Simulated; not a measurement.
# BaF2 (Fm-3m): refractive index against wavelength

The refractive index of BaF2 (Fm-3m) below the direct gap (6.93 eV on the mesh) is read from one computed spectrum, n = √(Re ε).

Cell: a, b, c = 4.384, 4.384, 4.384 Å (primitive vectors), 3 atoms.

Method: PBE, independent particles, k-mesh 6×6×6 with interpolation inside its cells, Gaussian parameter 0.1 eV.

Launch of the response step: `dft run input.yaml --threads 4 --pin off --max-ram 8192MiB --backend cpu --events-out ev --progress --plain --runs-dir out`. The run took 4 s, on 4 threads of Intel(R) Xeon(R) 6975P-C (Granite Rapids), with other jobs on the host.

```tsv
wavelength (nm)	photon energy E (eV)	n
633	1.959	1.5986
532	2.331	1.6039
450	2.755	1.6113
405	3.061	1.6176
365	3.397	1.6256
308	4.025	1.6441
266	4.661	?
```

In the single-oscillator model n² − 1 = E₀E_d/(E₀² − E²), so 1/(n² − 1) = E₀/E_d − E²/(E₀E_d) is linear in E².

Working, on the rows shown:

| x = E² (eV²) | y = 1/(n² − 1) |
| --- | --- |
| 3.83641 | 0.642871 |
| 5.43137 | 0.635932 |
| 7.59115 | 0.626453 |
| 9.37179 | 0.618571 |
| 11.5384 | 0.6088 |
| 16.2043 | 0.587177 |

Means: x̄ = 8.9956, ȳ = 0.61997. Σ(x − x̄)(y − ȳ) = -0.4495, Σ(x − x̄)² = 99.87. Slope = -0.4495 / 99.87 = -0.004501; intercept = ȳ − slope · x̄ = 0.66045. Turned back into n, the line misses the rows shown by at most 0.0003.

Predict the last column of the withheld row from the fit.

At x = 21.725 the line gives y = 0.56267, that is 1.6665. The run gave 1.6686, so the extrapolation is off by 0.0021, 3 % of the range in the table.

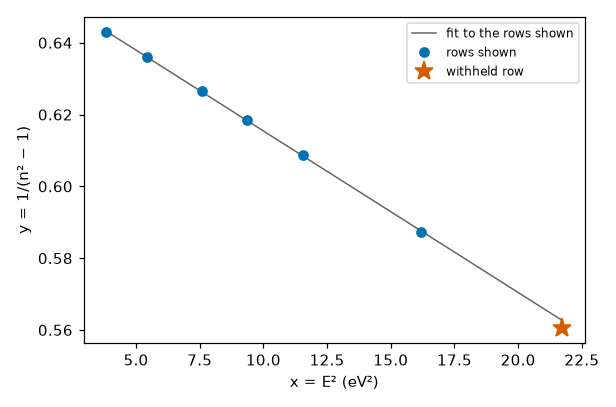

Refitted with all rows, the slope is -0.004602 and the intercept 0.66123. These give E₀ = √(intercept/−slope) = 11.99 eV and E_d = E₀/intercept = 18.1 eV; E₀ is 1.7 times the direct gap. The electronic limit at long wavelengths, without lattice vibrations, is n = √(1 + 1/intercept) = 1.585. Excitons are left out and so are local fields; PBE gaps are as a rule too small. Spin-orbit coupling is left out.

[Logs are printed without paths, hosts, clocks, repeated set-up lines and the standing remarks that a program may print on its own settings, such as how far it seeks lower states.]
